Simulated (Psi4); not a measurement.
**C4H8 (cis-2-butene): M06-2X/6-31G(d) (spherical functions)**

What is the vertical ionisation energy of C4H8 (cis-2-butene) at M06-2X/6-31G* (spherical functions)? 

Program for the calculation: Psi4 1.11.

1 further run of the same task is left out (set aside as unsound or not needed). Runs told in other sessions of the task aren't counted.

**Measured values to compare with.**

From NIST CCCBDB, for the gas: dipole moment 0.26 D.

The results are compared with them further down.

## (1) Starting point

The species is C4H8 (12 atoms), meant as a singlet with charge 0. As SMILES, `C/C=C\C`. The shape is that of a PBE0-D4/def2-TZVP optimisation.

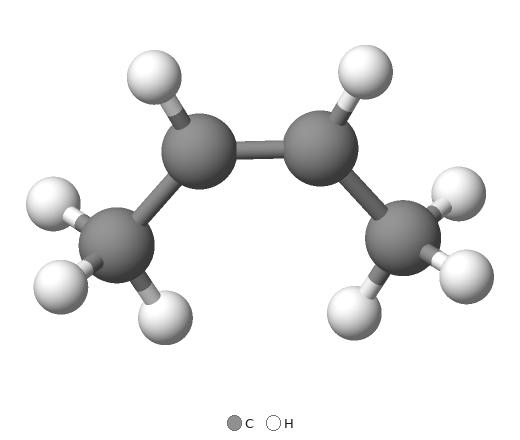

Viewed from a chosen angle; carbon grey, hydrogen white.

## (2) The energy at M06-2X/6-31G(d) (spherical functions)

input.dat

```
memory 2200 MB

molecule molecule1 {
  0 1
  C
  C 1 R2
  C 2 R3 1 A3
  C 3 R4 2 A4 1 D4
  H 1 R5 2 A5 3 D5
  H 1 R6 5 A6 2 D6
  H 1 R7 6 A7 5 D7
  H 2 R8 3 A8 4 D8
  H 3 R9 2 A9 8 D9
  H 4 R10 3 A10 9 D10
  H 4 R11 10 A11 3 D11
  H 4 R12 11 A12 10 D12

  R2 = 1.491
  R3 = 1.330213
  A3 = 127.60258
  R4 = 1.490997
  A4 = 127.60539
  D4 = -0.00738
  R5 = 1.094813
  A5 = 110.72591
  D5 = 120.93134
  R6 = 1.094802
  A6 = 106.49782
  D6 = -120.44337
  R7 = 1.089991
  A7 = 107.84562
  D7 = 115.54079
  R8 = 1.08789
  A8 = 117.15469
  D8 = 179.97503
  R9 = 1.087896
  A9 = 117.15483
  D9 = 0.01512
  R10 = 1.094844
  A10 = 110.72179
  D10 = 58.95543
  R11 = 1.090038
  A11 = 107.84637
  D11 = -124.01366
  R12 = 1.094829
  A12 = 107.8486
  D12 = 114.65285
  symmetry c1
}

set basis 6-31G*
set reference rks
set puream true
set e_convergence 1e-09
set d_convergence 1e-08
set scf_type pk
set dft_radial_points 99
set dft_spherical_points 590

E, wfn = energy("m06-2x", return_wfn=True)
```

Command:

```console
$ psi4 -i input.dat -o output.dat -n 1
```

output.dat:

```text
[...]
  Running in c1 symmetry.
[...]
  Nuclear repulsion =  117.996742388638680
[...]
  Multiplicity = 1
[...]
  Nalpha       = 16
  Nbeta        = 16
[...]
    Number of basis functions: 72
[...]
   @RKS iter   1:  -156.90576405306450   -4.31467e-01   8.72455e-03 ADIIS/DIIS
[...]
   @RKS iter  11:  -157.12830802146482   -4.26326e-13   8.28852e-10 DIIS
[...]
    Orbital Energies [Eh]
    ---------------------
    Doubly Occupied:
       1A    -10.531860     2A    -10.530833     3A    -10.526835
       4A    -10.526815     5A     -0.891969     6A     -0.812588
       7A     -0.737512     8A     -0.596269     9A     -0.545662
      10A     -0.480467    11A     -0.474332    12A     -0.461571
      13A     -0.443443    14A     -0.416957    15A     -0.385129
      16A     -0.290076
[...]
  @RKS Final Energy:  -157.12830802146482
   => Energetics <=
    Nuclear Repulsion Energy =            117.9967423886386797
    One-Electron Energy =                -443.1892201990622198
    Two-Electron Energy =                 179.9439067833617401
    DFT Exchange-Correlation Energy =     -11.8797369944030162
    Empirical Dispersion Energy =           0.0000000000000000
    VV10 Nonlocal Energy =                  0.0000000000000000
    Total Energy =                       -157.1283080214648180
[...]
 Multipole Moments:
 ------------------------------------------------------------------------------------
     Multipole            Electronic (a.u.)      Nuclear  (a.u.)        Total (a.u.)
 ------------------------------------------------------------------------------------
 L = 1.  Multiply by 2.5417464519 to convert [e a0] to [Debye]
 Dipole X            :          0.0007306           -0.0010805           -0.0003499
 Dipole Y            :          1.0682723           -1.1084083           -0.0401361
 Dipole Z            :          1.3869333           -1.4390428           -0.0521095
 Magnitude           :                                                    0.0657756
[...]
```

Wall time 27 s (1 thread of Intel Xeon 6975P-C (Granite Rapids), shared host); peak memory 1.3 GiB.

## (3) The doublet cation: energy and gradient at UM06-2X/6-31G(d) (spherical functions)

input.in

```
memory 2.2 GB

molecule geom {
  1 2
  C
  C 1 1.491
  C 2 1.330213 1 127.60258
  C 3 1.490997 2 127.60539 1 -0.00738
  H 1 1.094813 2 110.72591 3 120.93134
  H 1 1.094802 5 106.49782 2 -120.44337
  H 1 1.089991 6 107.84562 5 115.54079
  H 2 1.08789 3 117.15469 4 179.97503
  H 3 1.087896 2 117.15483 8 0.01512
  H 4 1.094844 3 110.72179 9 58.95543
  H 4 1.090038 10 107.84637 3 -124.01366
  H 4 1.094829 11 107.8486 10 114.65285
  symmetry c1
}

set globals {
  basis 6-31G*
  reference uks
  puream true
  e_convergence 1e-09
  d_convergence 1e-08
  scf_type pk
  dft_radial_points 99
  dft_spherical_points 590
  maxiter 100
}

E, wfn = gradient("m06-2x", return_wfn=True)
print_variables()
```

Command:

```console
$ psi4 -i input.in -o input.out -n 1
```

input.out:

```text
[...]
  Running in c1 symmetry.
[...]
  Nuclear repulsion =  117.996742388638680
[...]
  Multiplicity = 2
[...]
  Nalpha       = 16
  Nbeta        = 15
[...]
    Number of basis functions: 72
[...]
   @UKS iter   1:  -156.67996717894988   -2.05670e-01   6.39285e-03 DIIS/ADIIS
[...]
   @UKS iter  12:  -156.79403019575338   -1.44951e-12   4.03941e-09 DIIS
[...]
   @S^2 Observed:                7.524986540E-01
[...]
    Orbital Energies [Eh]
    ---------------------
    Alpha Occupied:
       1A    -10.843063     2A    -10.841991     3A    -10.747177
       4A    -10.747155     5A     -1.183829     6A     -1.052854
       7A     -0.991545     8A     -0.849054     9A     -0.812761
      10A     -0.727265    11A     -0.724870    12A     -0.684396
      13A     -0.669698    14A     -0.658496    15A     -0.629410
      16A     -0.580703
    Alpha Virtual:
      17A     -0.208642    18A     -0.057656    19A     -0.033806
      20A      0.007361    21A      0.021759    22A      0.022018
      23A      0.027773    24A      0.034454    25A      0.047459
[...]
  @UKS Final Energy:  -156.79403019575338
   => Energetics <=
    Nuclear Repulsion Energy =            117.9967423886386797
    One-Electron Energy =                -435.1816840543306171
    Two-Electron Energy =                 172.1019930859805243
    DFT Exchange-Correlation Energy =     -11.7110816160419429
    Empirical Dispersion Energy =           0.0000000000000000
    VV10 Nonlocal Energy =                  0.0000000000000000
    Total Energy =                       -156.7940301957533791
  UHF NO Occupations:
  HONO-2 :   14  A 1.9997326
  HONO-1 :   15  A 1.9997263
[...]
 Multipole Moments:
 ------------------------------------------------------------------------------------
     Multipole            Electronic (a.u.)      Nuclear  (a.u.)        Total (a.u.)
 ------------------------------------------------------------------------------------
 L = 1.  Multiply by 2.5417464519 to convert [e a0] to [Debye]
 Dipole X            :          0.0004992           -0.0010805           -0.0005813
 Dipole Y            :          1.3607930           -1.1084083            0.2523847
 Dipole Z            :          1.7667630           -1.4390428            0.3277202
 Magnitude           :                                                    0.4136410
[...]
  -Total Gradient:
     Atom            X                  Y                   Z
    ------   -----------------  -----------------  -----------------
       1       -0.000098480560     0.016838537562    -0.011588060654
       2        0.000017778404    -0.080318355947     0.074923221548
       3        0.000052491319     0.092947298106    -0.058536810883
       4       -0.000033149107    -0.015487572543     0.013342155842
       5        0.001878432631    -0.005750940752    -0.001811957951
       6       -0.001827734663    -0.005759844815    -0.001814235515
       7        0.000018221389    -0.000167953634    -0.000052286954
       8       -0.000002255366    -0.001361437781    -0.000659602799
       9       -0.000019097945    -0.000292330005    -0.001480935260
      10        0.001840339005    -0.000293582789    -0.006018470570
      11        0.000001064001    -0.000009673137    -0.000208027448
      12       -0.001832024744    -0.000286319878    -0.006019908529
[...]
```

It took 45 s on 1 thread of Intel Xeon 6975P-C (Granite Rapids), shared host; peak memory 1.3 GiB.

## (4) What came out

At M06-2X/6-31G* (spherical functions):

```
                                          quantity          value
                        singlet C4H8: total energy  -157.12831 Eh
                       singlet C4H8: dipole moment         0.17 D
                         singlet C4H8: HOMO energy       -7.89 eV
                         singlet C4H8: LUMO energy        2.19 eV
                       singlet C4H8: HOMO–LUMO gap       10.08 eV
                      doublet cation: total energy  -156.79403 Eh
doublet cation: HOMO energy (highest over α and β)      -15.80 eV
 doublet cation: LUMO energy (lowest over α and β)      -10.07 eV
                              doublet cation: ⟨S²⟩          0.752
          doublet cation: largest force on an atom     5.648 eV/Å
vertical ionisation energy (to the doublet cation)       9.096 eV
```

What this shows: The vertical ionisation energy comes to 9.10 eV (210 kcal/mol). The negative HOMO energy of the first species, 7.89 eV, lies 1.20 eV below that difference. At M06-2X/6-31G*: Experiment gives 0.26 D for the dipole moment (NIST CCCBDB), so the computed value is 0.09 D (36 %) too low.
